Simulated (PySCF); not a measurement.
# AsF3 (arsenic trifluoride) at B3LYP/6-31G(d) (spherical functions)

What is the vertical singlet–triplet gap of AsF3 (arsenic trifluoride) at B3LYP/6-31G* (spherical functions)? 

The results are computed with PySCF 2.14.0.

2 further runs of the same task are left out: 2 set aside as unsound or not needed. Runs told in other sessions of the task aren't counted.

### Step 1. Starting point

AsF3: 4 atoms, total charge 0, spin state singlet. SMILES: `F[As](F)F`. Geometry: a GFN2-xTB relaxation, a rough one for these elements and not checked as a minimum.

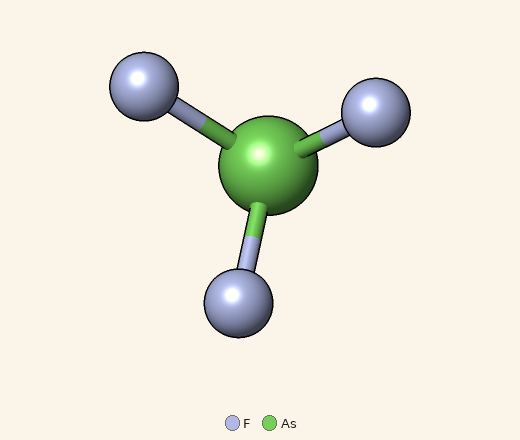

The structure, seen from a chosen angle (fluorine light blue, arsenic green).

### Step 2. The energy at B3LYP/6-31G(d) (spherical functions)

job.py

```python
# arsenic trifluoride
from pyscf import gto, dft

molecule = gto.Mole()
molecule.atom = '''
F   -0.422490   0.400770   1.336680
As  -0.493240  -0.488210  -0.134190
F    1.191490  -0.833320  -0.106760
F   -0.275770   0.920760  -1.095730
'''
molecule.charge = 0
molecule.basis = '6-31g*'
molecule.max_memory = 1860
molecule.verbose = 4
molecule.build()

mf = dft.RKS(molecule, xc='b3lyp')
mf.conv_tol = 1e-10
mf.grids.level = 5
mf.kernel()
if not mf.converged:
    mf = mf.newton().run(mf.mo_coeff, mf.mo_occ)

energy = mf.e_tot
print(f'total energy: {energy:.8f} hartree')
```

The run is started by

```sh
$ OMP_NUM_THREADS=1 python job.py
```

Log:

```text
PySCF version 2.14.0

[INPUT] num. atoms = 4
[INPUT] num. electrons = 60
[INPUT] charge = 0
[INPUT] spin (= nelec alpha-beta = 2S) = 0
[INPUT] symmetry False subgroup None
[INPUT] Mole.unit = angstrom
[INPUT] Symbol           X                Y                Z      unit          X                Y                Z       unit  Magmom
[INPUT]  1 F     -0.422490000000   0.400770000000   1.336680000000 AA   -0.798390390367   0.757345538942   2.525959116184 Bohr   0.0
[INPUT]  2 As    -0.493240000000  -0.488210000000  -0.134190000000 AA   -0.932088513680  -0.922583191274  -0.253582348655 Bohr   0.0
[INPUT]  3 F      1.191490000000  -0.833320000000  -0.106760000000 AA    2.251589780158  -1.574746574123  -0.201747161059 Bohr   0.0
[INPUT]  4 F     -0.275770000000   0.920760000000  -1.095730000000 AA   -0.521129773371   1.739984226455  -2.070629606470 Bohr   0.0

nuclear repulsion = 325.749790939984
number of shells = 30
number of NR pGTOs = 176
number of NR cGTOs = 74
basis = 6-31g*
ecp = {}

******** <class 'pyscf.dft.rks.RKS'> ********
method = RKS
initial guess = minao
damping factor = 0
level_shift factor = 0
DIIS = <class 'pyscf.scf.diis.CDIIS'>
diis_start_cycle = 1
diis_space = 8
diis_damp = 0
SCF conv_tol = 1e-10
SCF conv_tol_grad = None
SCF max_cycles = 50
direct_scf = True
direct_scf_tol = 1e-13
XC library pyscf.dft.libxc version 7.0.0
    S. Lehtola, C. Steigemann, M. J.T. Oliveira, and M. A.L. Marques.,  SoftwareX 7, 1–5 (2018)
XC functionals = b3lyp
    P. J. Stephens, F. J. Devlin, C. F. Chabalowski, and M. J. Frisch.,  J. Phys. Chem. 98, 11623 (1994)
radial grids:
    Treutler-Ahlrichs [JCP 102, 346 (1995); DOI:10.1063/1.469408] (M4) radial grids

becke partition: Becke, JCP 88, 2547 (1988); DOI:10.1063/1.454033
pruning grids: <function nwchem_prune>
grids dens level: 5
symmetrized grids: False
atomic radii adjust function: <function treutler_atomic_radii_adjust>
small_rho_cutoff = 0
Set gradient conv threshold to 1e-05
Initial guess from minao.
tot grids = 176376
init E= -2534.72725028016
  HOMO = -0.363625676321976  LUMO = -0.0659078397671267  gap/eV = 8.10131
cycle= 1 E= -2535.01189047781  delta_E= -0.285  |g|= 1.07  |ddm|=  2.2
  HOMO = -0.251048703511323  LUMO = -0.0500069000847065  gap/eV = 5.47063
cycle= 2 E= -2534.50999398116  delta_E= 0.502  |g|= 2.04  |ddm|= 2.11
  HOMO = -0.345507029525085  LUMO = -0.038358705677014  gap/eV = 8.35793
cycle= 3 E= -2535.20436704108  delta_E= -0.694  |g|= 0.0334  |ddm|= 1.42
  HOMO = -0.348617563070894  LUMO = -0.0406029172845671  gap/eV = 8.38151
cycle= 4 E= -2535.20460085965  delta_E= -0.000234  |g|= 0.021  |ddm|= 0.0643
  HOMO = -0.348242613060712  LUMO = -0.0396559846423932  gap/eV = 8.39707
cycle= 5 E= -2535.20467238494  delta_E= -7.15e-05  |g|= 0.00379  |ddm|= 0.0131
  HOMO = -0.347748400094615  LUMO = -0.0391607492453681  gap/eV = 8.39710
cycle= 6 E= -2535.20467438437  delta_E= -2e-06  |g|= 0.000669  |ddm|= 0.00392
  HOMO = -0.347756620811833  LUMO = -0.0391631560782427  gap/eV = 8.39726
cycle= 7 E= -2535.20467439503  delta_E= -1.07e-08  |g|= 0.000637  |ddm|= 0.00085
  HOMO = -0.347768769818834  LUMO = -0.0391765715445267  gap/eV = 8.39722
cycle= 8 E= -2535.20467446239  delta_E= -6.74e-08  |g|= 6e-05  |ddm|= 0.000429
  HOMO = -0.34777491666024  LUMO = -0.0391833348731918  gap/eV = 8.39720
cycle= 9 E= -2535.20467446318  delta_E= -7.83e-10  |g|= 6.4e-06  |ddm|= 6.52e-05
  HOMO = -0.347773547995774  LUMO = -0.0391822498115112  gap/eV = 8.39720
cycle= 10 E= -2535.20467446317  delta_E= 8.64e-12  |g|= 1.17e-06  |ddm|= 8.25e-06
  HOMO = -0.347773693502376  LUMO = -0.0391824074748252  gap/eV = 8.39720
Extra cycle  E= -2535.20467446318  delta_E= -1.14e-11  |g|= 7.04e-07  |ddm|= 1.57e-06
converged SCF energy = -2535.20467446318
total energy: -2535.20467446 hartree
```

Wall time 11 s (1 thread of Arm Neoverse V2, shared host); peak memory 0.39 GiB.

### Step 3. The triplet, same level

calc.py

```python
from pyscf import gto, dft

system = gto.M(
    atom='''
F     -0.798390     0.757346     2.525959
As    -0.932089    -0.922583    -0.253582
F      2.251590    -1.574747    -0.201747
F     -0.521130     1.739984    -2.070630
''',
    basis='6-31g*',
    charge=0,
    spin=2,
    max_memory=1860,
    unit='bohr',
    verbose=3,
)

ks = dft.UKS(system)
ks.xc = 'b3lyp'
ks.conv_tol = 1e-10
ks.grids.level = 5
ks.kernel()
if not ks.converged:
    ks = ks.newton().run(ks.mo_coeff, ks.mo_occ)

e_final = ks.e_tot
print('E = %.10f Eh' % e_final)
```

The run is started by

```sh
$ OMP_NUM_THREADS=1 python calc.py
```

Log:

```text
WARN: HOMO -0.0659078420169749 >= LUMO -0.363625698417211

WARN: HOMO -0.147431932229058 >= LUMO -0.258505613797896

WARN: HOMO -0.125530232438782 >= LUMO -0.284573306067748

WARN: HOMO -0.126406301808227 >= LUMO -0.275404454207115

WARN: HOMO -0.126871627870737 >= LUMO -0.274410202630238

WARN: HOMO -0.12601997228065 >= LUMO -0.273253245995531

WARN: HOMO -0.125702422088996 >= LUMO -0.272654518767274

WARN: HOMO -0.125749340344156 >= LUMO -0.2726251303294

WARN: HOMO -0.125820249547462 >= LUMO -0.272679072023744

WARN: HOMO -0.125819879550443 >= LUMO -0.272683616112443

WARN: HOMO -0.125812160243303 >= LUMO -0.272678831003633

WARN: HOMO -0.125813522589318 >= LUMO -0.272681374606235

WARN: HOMO -0.125814029124502 >= LUMO -0.272682348690218

WARN: HOMO -0.125813525416343 >= LUMO -0.272681724816876

WARN: HOMO -0.125814734956726 >= LUMO -0.272682629764691

WARN: HOMO -0.125815423451078 >= LUMO -0.272682251053554

WARN: HOMO -0.125818102221841 >= LUMO -0.272681223759575

WARN: HOMO -0.125818324324718 >= LUMO -0.272681271302508

WARN: HOMO -0.12581847188976 >= LUMO -0.272681617328

WARN: HOMO -0.125816665652192 >= LUMO -0.272682091862816

WARN: HOMO -0.125813955447922 >= LUMO -0.27268243047912

WARN: HOMO -0.125815211861203 >= LUMO -0.272682320083104

WARN: HOMO -0.125814731607666 >= LUMO -0.272682349133934

converged SCF energy = -2534.97665288717  <S^2> = 2.0043152  2S+1 = 3.0028754
E = -2534.9766528872 Eh
```

Wall time 38 s (1 thread of Arm Neoverse V2, shared host); peak memory 0.4 GiB.

### Step 4. What came out

At B3LYP/6-31G* (spherical functions):

| quantity | value |
| --- | --- |
| singlet: total energy | -2535.20467 Eh |
| singlet: dipole moment | 2.63 D |
| singlet: HOMO energy | -9.46 eV |
| singlet: LUMO energy | -1.07 eV |
| singlet: HOMO–LUMO gap | 8.40 eV |
| triplet: total energy | -2534.97665 Eh |
| triplet: dipole moment | 2.13 D |
| triplet: HOMO energy (highest over α and β) | -3.42 eV |
| triplet: ⟨S²⟩ | 2.004 |
| vertical energy of the triplet above the singlet | 6.205 eV |

**Reading.** At this shape the triplet lies 6.20 eV (143 kcal/mol) above the singlet. Mulliken charges (singlet) run from -0.37 on F1 to +1.10 on As2. Mulliken charges (triplet) run from -0.31 on F3 to +0.86 on As2; they depend strongly on the basis.
